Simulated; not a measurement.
**Where the muon stops in ZnWO4**

Wanted: stable muon positions in ZnWO4, their energies and their couplings to electrons and nuclei. The muon is a hydrogen atom in the runs.

Calculated with an electronic-structure code; DFT, PBE, plane-wave PAW, PAW set soft_1, spin-polarised where the cell is neutral, scalar-relativistic.

In doubt: warnings of the run leave room for a lower electronic state (step 3), so energies may not be the lowest and differences between runs may mislead.

## Step 1: Set-up

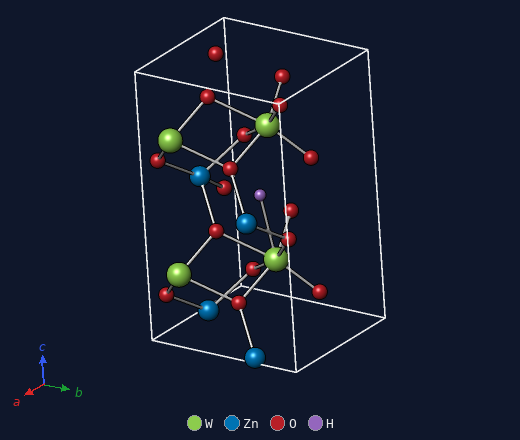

The starting structure, seen slightly off an axis (tungsten green, zinc blue, oxygen red, hydrogen purple). Bonds to atoms that aren't drawn are left out.

The cell holds 25 atoms: 4 W, 4 Zn, 16 O and 1 H. Its edges and angles: a = 4.937 Å, b = 5.729 Å, c = 9.397 Å, α = 90.0°, β = 90.6°, γ = 90.0°. It derives from ZnWO4. Nearest the centre at fractional (0.271, 0.112, 0.735): H25 at 0.00 Å, O22 at 1.91 Å, O12 at 1.93 Å, O20 at 2.03 Å, O18 at 2.05 Å, O10 at 2.16 Å, O24 at 2.19 Å, W1 at 2.25 Å. The cell carries charge +1.

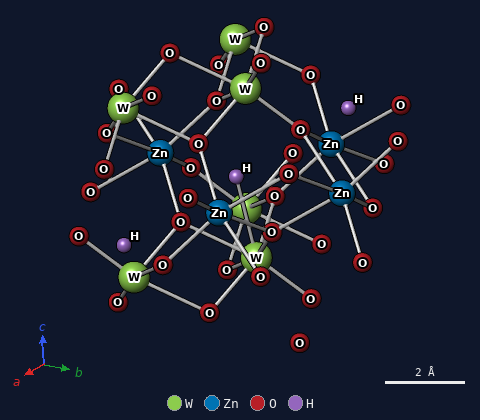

The atoms within 5 Å of the centre. Bonds to atoms that aren't drawn are left out.

## Step 2: Start at (0.271, 0.112, 0.735), cell charge +1

The muon is put into a void, 1.91 Å from the nearest atom. The cell has one electron fewer, as for a bare positive muon.

File input.yaml:

```yaml
crystal:
  lattice:
    - [0.05298841, 0.0, -4.93641561]
    - [0.0, -5.7293, 0.0]
    - [-9.3972, 0.0, 0.0]
  atoms:
    - { symbol: W, position: [0.25, 0.18258, 0.5] }
    - { symbol: W, position: [0.25, 0.18258, 0.0] }
    - { symbol: W, position: [0.75, 0.81742, 0.5] }
    - { symbol: W, position: [0.75, 0.81742, 0.0] }
    - { symbol: Zn, position: [0.25, 0.684, 0.25] }
    - { symbol: Zn, position: [0.25, 0.684, 0.75] }
    - { symbol: Zn, position: [0.75, 0.316, 0.25] }
    - { symbol: Zn, position: [0.75, 0.316, 0.75] }
    - { symbol: O, position: [0.1004, 0.3777, 0.37175] }
    - { symbol: O, position: [0.1004, 0.3777, 0.87175] }
    - { symbol: O, position: [0.3996, 0.3777, 0.12825] }
    - { symbol: O, position: [0.3996, 0.3777, 0.62825] }
    - { symbol: O, position: [0.8996, 0.6223, 0.12825] }
    - { symbol: O, position: [0.8996, 0.6223, 0.62825] }
    - { symbol: O, position: [0.6004, 0.6223, 0.37175] }
    - { symbol: O, position: [0.6004, 0.6223, 0.87175] }
    - { symbol: O, position: [0.5637, 0.1051, 0.39155] }
    - { symbol: O, position: [0.5637, 0.1051, 0.89155] }
    - { symbol: O, position: [0.9363, 0.1051, 0.10845] }
    - { symbol: O, position: [0.9363, 0.1051, 0.60845] }
    - { symbol: O, position: [0.4363, 0.8949, 0.10845] }
    - { symbol: O, position: [0.4363, 0.8949, 0.60845] }
    - { symbol: O, position: [0.0637, 0.8949, 0.39155] }
    - { symbol: O, position: [0.0637, 0.8949, 0.89155] }
    - { symbol: H, position: [0.27072, 0.11241, 0.73544] }
total_charge: 1
kpoints:
  mp_grid: { grid: [2, 2, 1] }
scf:
  lower_state_search: "off"
  occupations: { method: fermi_dirac, width: 0.02 }
hamiltonian:
  xc: pbe
  pseudopotentials: { kind: paw, paw: { folder: soft_1 } }
output:
  forces: true
# [... lines on directions and stored grids left out ...]
relax:
  f_tol: 0.03
  max_steps: 35
```

The run is started by

```console
> dft run input.yaml --threads 4 --pin off --max-ram 8192MiB --backend cpu --events-out ev --progress --plain --runs-dir out
```

Numbers of over 12 decimals in the logs are rounded to 6 here.

The program printed:

```text
Engine: dft, aarch64-unknown-linux-gnu
Pseudopotentials: kind: paw
Pseudopotential: W, paw, valence charge 14, recommended cutoff 420 eV (normal), soft_1/W.paw
Pseudopotential: Zn, paw, valence charge 12, recommended cutoff 420 eV (normal), soft_1/Zn.paw
Pseudopotential: O, paw, valence charge 6, recommended cutoff 420 eV (normal), soft_1/O.paw
Pseudopotential: H, paw, valence charge 1, recommended cutoff 420 eV (normal), soft_1/H.paw
Functional definition: PBE
  parameter kappa = 0.804
  parameter beta = 0.066725
  exchange = pbe_x(kappa = kappa, mu = beta*pi^2/3)
  correlation = pbe_c(beta = beta)
Crystal: 25 atoms, lattice volume = 265.774 Å³
Basis set: ecut = 420 eV, 5209 PW (Γ), exchange–correlation on 72×80×128 points (8 copies of the dense FFT grid, shifted against one another)
Bands: 125, of which v1, the nominal top of the filled ones, is band 100 counted from 1 (99 counted from 0)
Symmetry: 1 space group operations
Space group: P1 (ITA 1), of the structure as read, at distance tolerance 6.4e-5 Å
k-points: 4
Non-local potential: W, projectors of the file, l = 0: 3, l = 1: 2, l = 2: 2, l = 3: 1
Non-local potential: Zn, projectors of the file, l = 0: 2, l = 1: 2, l = 2: 3, l = 3: 1
Non-local potential: O, projectors of the file, l = 0: 2, l = 1: 2, l = 2: 1
Non-local potential: H, projectors of the file, l = 0: 2, l = 1: 1
PAW form: soft (Blöchl's): semilocal exchange-correlation on the pseudo side does not see the compensation charge
PAW one-centre angular grid: W, 590 points (default); XC on 64 Gauss nodes
PAW one-centre angular grid: Zn, 590 points (default); XC on 64 Gauss nodes
PAW one-centre angular grid: O, 110 points (default); XC on 64 Gauss nodes
PAW one-centre angular grid: H, 110 points (default); XC on 64 Gauss nodes
Initial density: superposition of atomic densities (chi_scale 0.1, normalization cell, long waves kept (reshape's long-wave potential 0.12 eV rms))
Initial wavefunctions: pseudopotential atomic-orbital guess
Functional: x = pbe(κ = 0.804, μ = 0.219515), c = pbe(β = 0.066725)
SCF iter   1: F=—  HF=-63944.149445 eV  |F-HF|=—  |Δ(HF+E_count)|=         —  Δρ=1.54e-1  dr2=5.94e1  ethr=3.10e-3  ⟨swp⟩=6.0  Hψ=1777  notcnv=0  defer=34
preconditioner: auto → Resta (q_TF=auto, 2.602 Å⁻¹)  ε∞=5.6  [insulator: Δε(μ)=3.639 eV  Ē_g=13.756 eV  σ=0.020 eV  W_gap=1.00  n_scr=70 (ndim 8)  ℏωp=29.5 eV  f_vac=0.001  D(μ)=0.00/eV (n_scr^D=0)  ε∞_Penn≈5.6]
SCF iter   2: F=—  HF=-63931.368795 eV  |F-HF|=—  |Δ(HF+E_count)|=    1.28e1  Δρ=5.39e-2  dr2=1.05e1  ethr=3.10e-3  ⟨swp⟩=3.0  Hψ=1032  notcnv=0  defer=69
SCF iter   3: F=—  HF=-63929.016535 eV  |F-HF|=—  |Δ(HF+E_count)|=    2.35e0  Δρ=2.32e-2  dr2=1.49e0  ethr=3.10e-3  ⟨swp⟩=2.2  Hψ=833  notcnv=0  defer=75
[...]
relax step  20: F+E_penalty+E_count = -63931.88038772 eV  Δ(F+E_penalty+E_count) = -6.244e-7 eV  max|allowed force component| = 2.621e-2 eV/Å  Δτ_max = 0.0000 Å  (4 SCF iters, accepted)
NSCF: frozen V_eff on 4 k-points
[...]
SCF converged after 4 iterations
Free energy (F): -63931.880388 eV
Harris-Foulkes:  -63931.880388 eV  (|F-HF|=6.25e-9)
Internal energy: -63931.880388 eV  (E = F + TS)
E sigma→0 (E₀):  -63931.880388 eV
Fermi energy:    10.104252 eV
[...]
--- Forces (eV/Å), atoms counted from 1 ---
  atom   1  W      0.01086272     0.00456234    -0.01431937
  atom   2  W      0.00509534    -0.00932383    -0.00403941
  atom   3  W      0.00341179    -0.00171543     0.00357223
  atom   4  W     -0.01035324    -0.00118489     0.00398168
  atom   5  Zn     0.00067344     0.00069643     0.00142186
  atom   6  Zn    -0.00271188    -0.00149194    -0.00181022
  atom   7  Zn     0.00243959     0.00064183    -0.00003084
  atom   8  Zn    -0.00413761     0.00153731    -0.00030095
[...]
atom  22  O      0.00092387    -0.00303545     0.00137316
  atom  23  O      0.00059438    -0.00372797    -0.00094888
  atom  24  O     -0.00201451     0.00420848     0.00323337
  atom  25  H     -0.02094496     0.00229207     0.01479720
  max |Σ_I F_I| component: 1.26e-5 eV/Å
--- Band table (eV) ---
  k-point 0: bands = [... 96 lower, 8.2964, 8.3712, 8.4247, 8.4572, 11.8183, 11.9764, 12.2238, 12.2945, ... 21 higher]
  k-point 1: bands = [... 96 lower, 8.1199, 8.1568, 8.2964, 8.5631, 11.6606, 11.8599, 12.1716, 12.4470, ... 21 higher]
  k-point 2: bands = [... 96 lower, 8.3486, 8.3664, 8.4494, 8.5448, 11.6467, 12.0854, 12.2066, 12.3389, ... 21 higher]
  k-point 3: bands = [... 96 lower, 8.1895, 8.2085, 8.3477, 8.4014, 11.7438, 11.9524, 12.1760, 12.3222, ... 21 higher]
--- Relaxed structure (20 steps of the walk, 17 accepted, 0 SCFs on fresh bases) ---
  F+E_penalty+E_count = -63931.88038772 eV   max|allowed force component| = 2.621e-2 eV/Å
  atoms:
    - { symbol: W, position: [0.237882, 0.154345, 0.478968] }
    - { symbol: W, position: [0.250617, 0.177259, 0.0074838] }
    - { symbol: W, position: [0.748910, 0.803462, 0.510714] }
    - { symbol: W, position: [0.746160, 0.811996, -0.00205021] }
    - { symbol: Zn, position: [0.255393, 0.674110, 0.245561] }
    - { symbol: Zn, position: [0.246616, 0.691490, 0.758921] }
    - { symbol: Zn, position: [0.749470, 0.330586, 0.245839] }
    - { symbol: Zn, position: [0.757804, 0.302454, 0.752059] }
    - { symbol: O, position: [0.098114, 0.377150, 0.370273] }
    - { symbol: O, position: [0.107834, 0.364423, 0.866704] }
    - { symbol: O, position: [0.402242, 0.380882, 0.129274] }
    - { symbol: O, position: [0.387548, 0.336263, 0.639591] }
    - { symbol: O, position: [0.902383, 0.622152, 0.127975] }
    - { symbol: O, position: [0.908211, 0.603380, 0.629899] }
    - { symbol: O, position: [0.601467, 0.620495, 0.374151] }
    - { symbol: O, position: [0.596683, 0.614459, 0.871554] }
[...]
- { symbol: O, position: [0.434403, 0.895816, 0.109414] }
    - { symbol: O, position: [0.436491, 0.873192, 0.608564] }
    - { symbol: O, position: [0.068761, 0.887617, 0.389246] }
    - { symbol: O, position: [0.057372, 0.894353, 0.893217] }
    - { symbol: H, position: [0.276909, 0.297874, 0.725618] }
```

Wall time 44 s (4 threads of Arm Neoverse V2, shared host); peak memory 0.95 GiB; 2.7 min of CPU time.

Relaxation path:

```
step  energy less that of the first step (eV)  largest force component (eV/Å)
   1                                   0.0000                          3.2207
   2                                  -0.5677                          1.1014
   3                                  -0.9786                          1.3995
   4                                  -1.4960                          1.3103
   5                                  -2.1784                          1.3834
   6                                  -2.1318                          5.3769
   7                                  -2.5184                          1.0843
   8                                  -2.7110                          0.5114
   9                                  -2.8117                          0.4026
  10                                  -2.8600                          0.6692
  11                                  -2.9060                          0.6074
  12                                  -2.9573                          0.4380
  13                                  -2.9484                          0.6384
  14                                  -2.9884                          0.1821
  15                                  -2.9770                          0.4078
  16                                  -2.9942                          0.0603
  17                                  -2.9949                          0.0556
  18                                  -2.9954                          0.0438
  19                                  -2.9955                          0.0262
  20                                  -2.9955                          0.0262
```

Relaxation steps 6, 13, 15 were tried and not accepted.

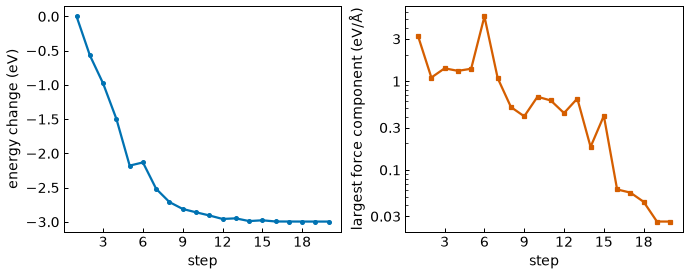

Energy and largest force along the relaxation.

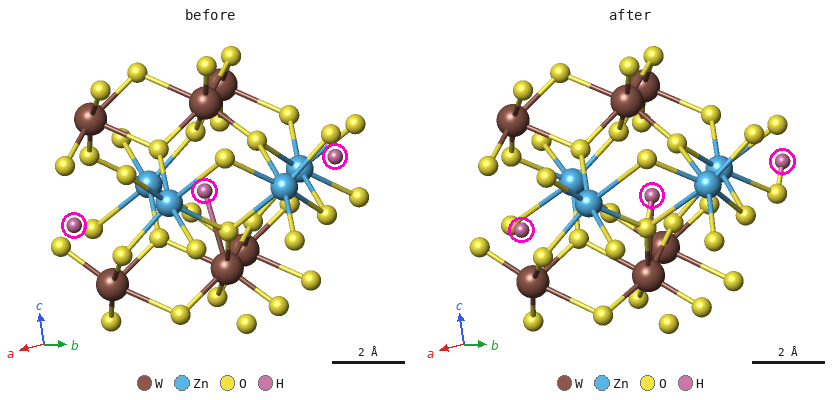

Before and after: the atoms that start within 5 Å of the centre. H25, which moves most, is ringed if it is among them. Bonds to atoms that aren't drawn are left out.

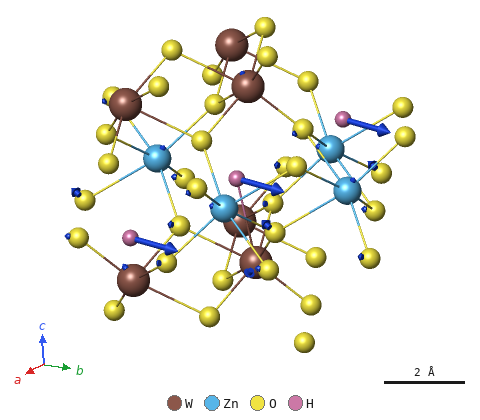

Displacements in the relaxation near the centre, exaggerated; the longest in the cell stands for 1.07 Å. Bonds to atoms that aren't drawn are left out.

The atoms that moved most (Å):

```
atom      dx      dy      dz  length
 H25   0.093  -1.063  -0.031   1.067
 O12  -0.107   0.237   0.059   0.267
  W1   0.197   0.162   0.060   0.262
  W3  -0.101   0.080   0.005   0.129
 O22  -0.001   0.124  -0.001   0.124
 O14  -0.015   0.108  -0.043   0.117
 O10   0.048   0.076  -0.037   0.097
 Zn6  -0.084  -0.043   0.017   0.096
```

The relaxed structure:

```cif
data_structure
_symmetry_space_group_name_H-M 'P 1'
_symmetry_Int_Tables_number 1
_cell_length_a 4.9367
_cell_length_b 5.7293
_cell_length_c 9.3972
_cell_angle_alpha 90.000
_cell_angle_beta 90.615
_cell_angle_gamma 90.000
_cell_volume 265.77
loop_
_atom_site_label
_atom_site_type_symbol
_atom_site_fract_x
_atom_site_fract_y
_atom_site_fract_z
_atom_site_occupancy
W1 W 0.23788 0.15434 0.47897 1
W2 W 0.25062 0.17726 0.00748 1
W3 W 0.74891 0.80346 0.51071 1
W4 W 0.74616 0.81200 0.99795 1
Zn5 Zn 0.25539 0.67411 0.24556 1
Zn6 Zn 0.24662 0.69149 0.75892 1
Zn7 Zn 0.74947 0.33059 0.24584 1
Zn8 Zn 0.75780 0.30245 0.75206 1
O9 O 0.09811 0.37715 0.37027 1
O10 O 0.10783 0.36442 0.86670 1
O11 O 0.40224 0.38088 0.12927 1
O12 O 0.38755 0.33626 0.63959 1
O13 O 0.90238 0.62215 0.12798 1
O14 O 0.90821 0.60338 0.62990 1
O15 O 0.60147 0.62050 0.37415 1
O16 O 0.59668 0.61446 0.87155 1
O17 O 0.56568 0.10644 0.39183 1
O18 O 0.56127 0.09755 0.89374 1
O19 O 0.93713 0.10581 0.11074 1
O20 O 0.93537 0.08885 0.60616 1
O21 O 0.43440 0.89582 0.10941 1
O22 O 0.43649 0.87319 0.60856 1
O23 O 0.06876 0.88762 0.38925 1
O24 O 0.05737 0.89435 0.89322 1
H25 H 0.27691 0.29787 0.72562 1
```

Nearest to the muon at the end: O 1.00 Å, O 1.62 Å, Zn 2.28 Å, O 2.34 Å, Zn 2.38 Å, O 2.40 Å. The second moment of the nuclear dipoles gives a zero-field width Δ of 0.019 μs⁻¹, carried by rare isotopes, so the decay isn't the Gaussian Kubo-Toyabe form.

## Step 3: Start at (0.271, 0.112, 0.735), neutral cell

The muon is put into a void, 1.91 Å from the nearest atom. The cell keeps the electron, as for muonium.

Changes to input.yaml since step 2:

```diff
@@ -30,4 +30,5 @@
     - { symbol: O, position: [0.0637, 0.8949, 0.89155] }
-    - { symbol: H, position: [0.27072, 0.11241, 0.73544] }
-total_charge: 1
+    - { symbol: H, position: [0.27072, 0.11241, 0.73544], spin: 0.8 }
+magnetization:
+  spin_polarized: true
 kpoints:
```

The program printed:

```text
[...]
Crystal: 25 atoms, lattice volume = 265.774 Å³
Basis set: ecut = 420 eV, 5209 PW (Γ), exchange–correlation on 72×80×128 points (8 copies of the dense FFT grid, shifted against one another)
Bands: 126, of which v1, the nominal top of the filled ones, is band 101 counted from 1 (100 counted from 0)
Symmetry: 1 space group operations
[...]
k-points: 4
[...]
Starting moments: Σ|m| = 0.8 μB on 1 of 25 sites
[...]
SCF iter   1: F=—  HF=-63931.150497 eV  |F-HF|=—  |Δ(HF+E_count)|=         —  Δρ=7.24e-2 (↑7.24e-2 ↓7.06e-2)  dr2=5.45e1  dr2_m=4.75e-2  M=1.000 μB ∫|m|=1.009 μB  β_m=1.00  ethr=3.10e-3  ⟨swp⟩=6.0  Hψ=3605  notcnv=0  defer=53
[...]
spin=Collinear: Resta preconditioning applied to the charge; magnetization (m = ρ↑ − ρ↓) channel mixes plain (no charge-response kernel on spin).
[...]
- { symbol: W, position: [0.757981, 0.825750, 0.00115001] }
    - { symbol: Zn, position: [0.256698, 0.681092, 0.249801] }
    - { symbol: Zn, position: [0.259503, 0.667090, 0.751559] }
    - { symbol: Zn, position: [0.771380, 0.329003, 0.244596] }
    - { symbol: Zn, position: [0.746311, 0.347662, 0.755879] }
    - { symbol: O, position: [0.107007, 0.374334, 0.373060] }
    - { symbol: O, position: [0.104649, 0.387313, 0.873621] }
    - { symbol: O, position: [0.416336, 0.383250, 0.130554] }
    - { symbol: O, position: [0.408192, 0.374451, 0.628664] }
    - { symbol: O, position: [0.918033, 0.629392, 0.127469] }
    - { symbol: O, position: [0.911510, 0.621711, 0.627753] }
    - { symbol: O, position: [0.605094, 0.621551, 0.367762] }
    - { symbol: O, position: [0.603609, 0.629621, 0.872838] }
[...]
- { symbol: O, position: [0.445920, 0.900105, 0.108696] }
    - { symbol: O, position: [0.446422, 0.890165, 0.610054] }
    - { symbol: O, position: [0.076605, 0.901346, 0.398057] }
    - { symbol: O, position: [0.064058, 0.908243, 0.880799] }
    - { symbol: H, position: [0.010122, 0.024139, 0.719708] }
[key lines of the parts left out:]
SCF converged after 7 iterations
Magnetization: 0.0000 μB (100.5000 up, 100.5000 down)
Free energy (F): -63920.492087 eV
Fermi energy:    11.942247 eV
```

Elapsed: 2.7 min, on 4 threads; peak memory 1.3 GiB.

Step by step (22 of 23):

```
step  energy less that of the first step (eV)  largest force component (eV/Å)
   1                                   0.0000                          0.7932
   2                                  -0.1463                          0.2829
   3                                  -0.1641                          0.1613
   4                                  -0.1739                          0.1128
   5                                  -0.1809                          0.0998
   6                                  -0.2015                          0.2067
   7                                  -0.2453                          0.2251
   8                                  -0.2754                          0.6518
   9                                  -0.2968                          0.1480
  10                                  -0.3054                          0.1230
  11                                  -0.3286                          0.4404
  13                                  -1.1662                          2.4221
  14                                  -1.7841                          1.3204
  15                                  -2.1070                          1.8571
  16                                  -2.3583                          0.5537
  17                                  -2.4251                          0.3226
  18                                  -2.4439                          0.1280
  19                                  -2.4309                          0.4031
  20                                  -2.4515                          0.0961
  21                                  -2.4529                          0.0755
  22                                  -2.4537                          0.0340
  23                                  -2.4538                          0.0136
```

Relaxation step 19 was tried and not accepted.

The atoms that moved most (Å):

```
atom      dx      dy      dz  length
 H25   0.134   0.506   1.286   1.389
 O20  -0.192   0.014  -0.062   0.202
 Zn8  -0.055  -0.181   0.018   0.191
 O17  -0.007  -0.060  -0.158   0.169
  W1   0.056   0.031  -0.152   0.165
 Zn7   0.052  -0.074  -0.106   0.139
 O24   0.101  -0.076  -0.002   0.127
 Zn6  -0.014   0.097  -0.047   0.109
```

Final coordinates:

```xyz
25
Lattice="0.0530 0.0000 -4.9364 0.0000 -5.7293 0.0000 -9.3972 0.0000 0.0000" Properties=species:S:1:pos:R:3 pbc="T T T"
W    -4.6294   -1.0151   -1.3858
W     0.0079   -1.1002   -1.2975
W    -4.6414   -4.6503   -3.7115
W     0.0294   -4.7310   -3.7417
Zn   -2.3338   -3.9022   -1.2672
Zn   -7.0488   -3.8220   -1.2810
Zn   -2.2576   -1.8850   -3.8079
Zn   -7.0636   -1.9919   -3.6841
O    -3.5001   -2.1447   -0.5282
O    -8.2040   -2.2190   -0.5166
O    -1.2048   -2.1958   -2.0552
O    -5.8861   -2.1453   -2.0150
O    -1.1492   -3.6060   -4.5318
O    -5.8508   -3.5620   -4.4996
O    -3.4239   -3.5611   -2.9870
O    -8.1702   -3.6073   -2.9797
O    -3.6566   -0.6619   -2.9411
O    -8.3481   -0.6412   -2.8173
O    -0.9589   -0.6029   -4.6918
O    -5.8600   -0.5881   -4.6843
O    -0.9978   -5.1570   -2.2012
O    -5.7091   -5.1000   -2.2037
O    -3.7366   -5.1641   -0.3782
O    -8.2736   -5.2036   -0.3162
H    -6.7627   -0.1383   -0.0500
```

Nearest to the muon at the end: O 1.01 Å, O 1.67 Å, Zn 2.29 Å, Zn 2.40 Å, O 2.51 Å, O 2.52 Å. The cell's moment is 0.00 μB: the start moment was lost and the run ended unpolarised, so it gives no muonium coupling; whether a polarised solution lies lower at this site wasn't tested.

(Part 1 of 2 ends here.)

[Logs are printed without paths, hosts, clocks, repeated set-up lines and the standing remarks that a program may print on its own settings, such as how far it seeks lower states.]

[Hosts, paths, dates, database ids (printed as entryN), source tags and the programs' standing remarks are cut or masked in the printed files.]
